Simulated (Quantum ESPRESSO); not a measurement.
# Which axis? Three views of ZrSiS

ZrSiS (space group P4/nmm, No. 129); a = 3.497 Å and c = 7.977 Å. Cell and atoms were relaxed with LDA in Quantum ESPRESSO.

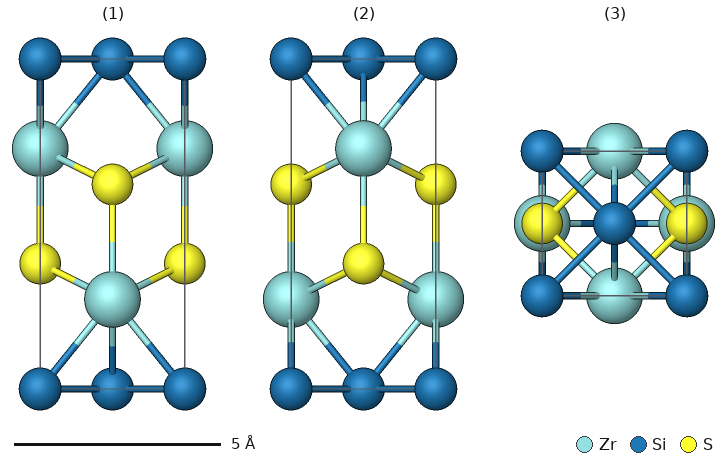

**Which panel looks down c?** Panel (3). Down c the outline of a tetragonal cell is a square, 3.50 Å on a side. The other two show rectangles of 3.50 by 7.98 Å.

Atoms that lie behind one another merge in such a view: the 18 balls drawn show at 12 places down a, 12 places down b and 9 places down c.

The run (Quantum ESPRESSO's pw.x, cell relaxation, LDA, ZrSiS, 6 atoms, k-mesh 10×10×6, cutoff 612.3 eV) took 7.5 min on 4 MPI ranks of Arm Neoverse V1, shared host.

[This study's Quantum ESPRESSO runs used version 7.5.]
